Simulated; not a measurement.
# SiC: infrared lines

Moissanite (SiC) in the hexagonal space group P6₃mc, with a = 3.092 Å and c = 5.074 Å. Zone-centre modes computed with PBE by linear response (a plane-wave cutoff of 420 eV and 9 × 9 × 6 k-points), at the computed lattice constants. Each line is drawn with a width of 10 cm⁻¹, chosen for the plot; the lines are those of transverse modes, and the longitudinal ones of polar modes lie higher.

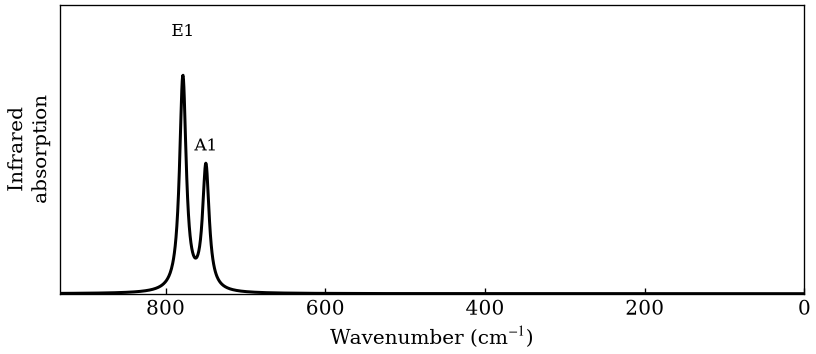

Of the 12 modes at the zone centre three are acoustic. The other 9 lie at six frequencies. In the infrared spectrum the E1 mode at 778.3 cm⁻¹ is the strongest.

| frequency (cm⁻¹) | modes | infrared (strongest = 100) |
| --- | --- | --- |
| 256.7 | 2 | 0 |
| 584.5 | 1 | 0 |
| 742.6 | 2 | 0 |
| 749.5 | 1 | 58 |
| 778.3 | 2 | 100 |
| 814.8 | 1 | 0 |

Measured cost: 9.9 s on 4 threads of AMD EPYC 9R45 (Zen 5), shared host (DFPT phonons, PBE, SiC, 4 atoms, k-mesh 9×9×6, cutoff 420 eV).
